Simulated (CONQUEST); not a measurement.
**Single-point calculation at one volume of an equation of state of SrMg**

The run: single-point calculation at one volume of an equation of state of SrMg (2 atoms in the cell). Method and program: Kohn-Sham DFT of a periodic cell, PBEsol, PseudoDojo NC PBEsol, no spin polarisation (CONQUEST 1.3).

The structure derives from an entry of the Crystallography Open Database. It belongs to a series of runs on one base structure; here: volume scaled by 0.98.

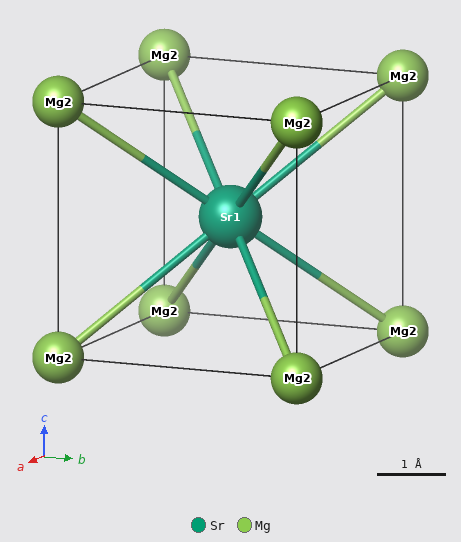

*The input geometry (ball-and-stick view of the cell of the calculation, seen slightly off an axis; atoms are numbered from 1 in the order of the input).*

### Input
```
IO.Title SrMg
IO.Coordinates coords.dat
IO.FractionalAtomicCoords T
IO.Iprint 2
IO.Iprint_init 1
General.NumberOfSpecies 2
General.PseudopotentialType hamann
AtomMove.TypeOfRun static
AtomMove.FullStress T
Grid.PointsAlongX 40
Grid.PointsAlongY 40
Grid.PointsAlongZ 40
DM.SolutionMethod diagon
Diag.MPMesh T
Diag.GammaCentred T
Diag.MPMeshX 7
Diag.MPMeshY 7
Diag.MPMeshZ 7
Diag.kT 0.00183747
minE.SCTolerance 1e-6
SC.MaxIters 100
IO.AtomChargeOutput T
%block ChemicalSpeciesLabel
1 87.620 Sr
2 24.310 Mg
%endblock
```

Launched with:
```bash
OMP_NUM_THREADS=1 Conquest
```

### What the program printed
```
Simulation cell dimensions:     7.3205 a0 x     7.3205 a0 x     7.3205 a0

      Atomic coordinates (a0)
         Atom         X         Y         Z  Species
            1    3.6602    3.6602    3.6602        1
            2    0.0000    0.0000    0.0000        2

WARNING: matrix size is a prime number      23

WARNING: prime: set block_size_c = block_size_r = 1

         Monkhorst-Pack mesh:   7 x   7 x   7 gamma-centred
        This calculation includes non-local pseudopotentials,
         with a maximum core radius of     10.09830799

    Job title: SrMg
    Job to be run: static calculation

    Ground state search:
      Support functions represented with PAO basis
      1:1 PAO to SF mapping
      Non-spin-polarised electrons
      Solving for the K matrix using diagonalisation
      Using Fermi-Dirac smearing

    Integration grid size:     40 x   40 x   40

    Integration grid spacing:  0.183 a0 x 0.183 a0 x 0.183 a0

    Number of species:  2
    --------------------------------------------------------
    |   #  mass (au)  Charge (e)  SF Rad (a0)  NSF  Label  |
    --------------------------------------------------------
    |   1     87.620      10.000       10.432   14  Sr     |
    |   2     24.310      10.000        9.334    9  Mg     |
    --------------------------------------------------------
          SCF tolerance:                 0.00000100
          SCF iterations:               100

    LibXC version:  6. 2. 2
    Using the GGA functional Perdew, Burke & Ernzerhof SOL
    Using the GGA functional Perdew, Burke & Ernzerhof SOL

           radial cut-off to be used is taken to be max PAO cut-off radius for this species:   10.098308

           greatest ang. mom. for making density from PAOs:  2

           radial cut-off to be used is taken to be max PAO cut-off radius for this species:    9.030601

           greatest ang. mom. for making density from PAOs:  1
    Minimum blocs/proc is     1000. Maximum blocs/proc is     1000
    set_atom_dens: In set_atomic_density, electrons :      20.000000000000
 matrix_size & matrix_size_padH =           23          23

    Screened ion int: energy:     -68.380673631316 Ha

    new_SC_potl: Starting.  Tolerance:  0.10000E-05

    PulayMixSC: Starting Pulay mixing, A_up =  0.500 A_dn =  0.500
    PulayMixSC: Spin non-polarised calculation.
          Harris-Foulkes Energy            :       -93.487566135747016 Ha
          GroundState Energy (E-(1/2)TS)   :       -93.487855813954070 Ha
          Free Energy (E-TS)               :       -93.488145492161138 Ha
          DFT Total Energy                 :       -93.484663543988447 Ha
          Total number of electrons        :        19.999999999999737
    PulayMixSC: Pulay iteration     1 residual:              0.13444E-02
          Harris-Foulkes Energy            :       -93.485633194091946 Ha
          GroundState Energy (E-(1/2)TS)   :       -93.485932554894447 Ha
          Free Energy (E-TS)               :       -93.486231915696948 Ha
          DFT Total Energy                 :       -93.485306340302017 Ha
          Total number of electrons        :        20.000035261249064
    PulayMixSC: Pulay iteration     2 residual:              0.56551E-03
          Harris-Foulkes Energy            :       -93.485372776173520 Ha
          GroundState Energy (E-(1/2)TS)   :       -93.485675472439326 Ha
          Free Energy (E-TS)               :       -93.485978168705145 Ha
          DFT Total Energy                 :       -93.485372921402444 Ha
          Total number of electrons        :        20.000060927180805
    PulayMixSC: Pulay iteration     3 residual:              0.10422E-03
          Harris-Foulkes Energy            :       -93.485374440179839 Ha
          GroundState Energy (E-(1/2)TS)   :       -93.485676951942722 Ha
          Free Energy (E-TS)               :       -93.485979463705590 Ha
          DFT Total Energy                 :       -93.485374360984352 Ha
          Total number of electrons        :        20.000064714418691
    PulayMixSC: Pulay iteration     4 residual:              0.22954E-04
          Harris-Foulkes Energy            :       -93.485374229518357 Ha
          GroundState Energy (E-(1/2)TS)   :       -93.485676814995159 Ha
          Free Energy (E-TS)               :       -93.485979400471962 Ha
          DFT Total Energy                 :       -93.485374229041028 Ha
          Total number of electrons        :        20.000065762017233
    PulayMixSC: Pulay iteration     5 residual:              0.55710E-06
    PulayMixSC: Reached SCF tolerance of  0.55710E-06 after      5 iterations
      | Number of electrons      =        20.000066
      |* band energy as 2Tr[K.H] =       -25.765926631900431 Ha
      |  screened ion-ion energy =       -68.380673631315872 Ha
      |  Ha correction           =         0.425250458057192 Ha
      |  XC correction           =         0.235975037571447 Ha
      | GS Energy as E-(1/2)TS   =       -93.485676814995159 Ha
      | Free Energy as E-TS      =       -93.485979400471962 Ha
      |* Harris-Foulkes energy   =       -93.485374229518357 Ha
      |* DFT total energy        =       -93.485374229041028 Ha
      |  estimated accuracy      =        -0.000000000477328 Ha

    force: Forces on atoms (Ha/a0)
    force:  Atom   X              Y              Z
    force:     1  -0.0000000000  -0.0000000000   0.0000000000
    force:     2   0.0000000000   0.0000000000  -0.0000000000

    force: Maximum force :        0.00000000(Ha/a0) on atom         2 in z direction
    force: Force Residual:        0.00000000 Ha/a0
    force: Total stress:         -6.50465994     0.00000000     0.00000000 GPa
                             0.00000000    -6.50465994    -0.00000000
                             0.00000000    -0.00000000    -6.50465994
    force: Average pressure:      6.50465994 GPa

    force: Finished force
    get_E_and_F: Change in energy during last step of electronic optimisation:  0.21066E-06

    BIBLIOGRAPHY: Please consider citing the following references in the conquest.bib file

    CONQUEST:         Bowler2002pt, Miyazaki2004, Nakata2020
    Basis:            Bowler2019
    DM:               Bowler:2006xr
    Pseudopotentials: Hamann2013, Bowler2019
    XC references from LibXC:

    Warnings written to file Conquest_warnings; please check
```

### File coords.dat
```
    7.3204677656     0.0000000000     0.0000000000
    0.0000000000     7.3204677656     0.0000000000
    0.0000000000     0.0000000000     7.3204677656
2
  0.5000000000   0.5000000000   0.5000000000 1 T T T
  0.0000000000   0.0000000000   0.0000000000 2 T T T
```

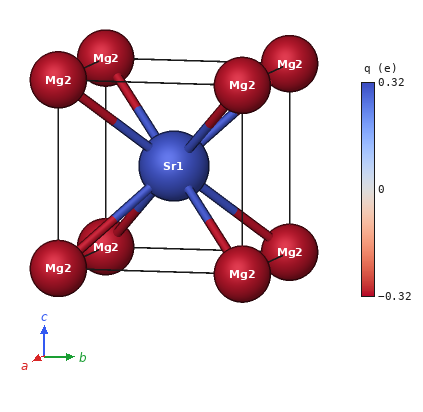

*Mulliken charges, as the colour of each atom (ball-and-stick view of the cell of the calculation, seen slightly off an axis; atoms are numbered from 1 in the order of the input).*

By element: Sr +0.31 and Mg −0.31 e.

### Summary

| quantity | value |
| --- | --- |
| outcome | converged |
| space group (tolerance 0.01 Å) | Pm-3m (221) |
| electrons treated | 20 |
| free energy | −2543.8831 eV |
| Fermi energy | −5.439 eV |
| gap on the k-point mesh | none (metallic) |
| pressure | 6.50 GPa |
| largest force (length of the vector) | under 0.001 eV/Å |
| hardware | 1 thread of Intel Xeon (Granite Rapids), 32 GiB of memory available, shared host |
| wall time | 24 s |
| peak memory | 0.6 GiB |

### Notes

Further notes kept with the run: readDiagInfo: matrix size is a prime number 23; readDiagInfo: prime: set block_size_c = block_size_r = 1. The cell is under a pressure of 6.5 GPa at this level, so it is not at its equilibrium volume.
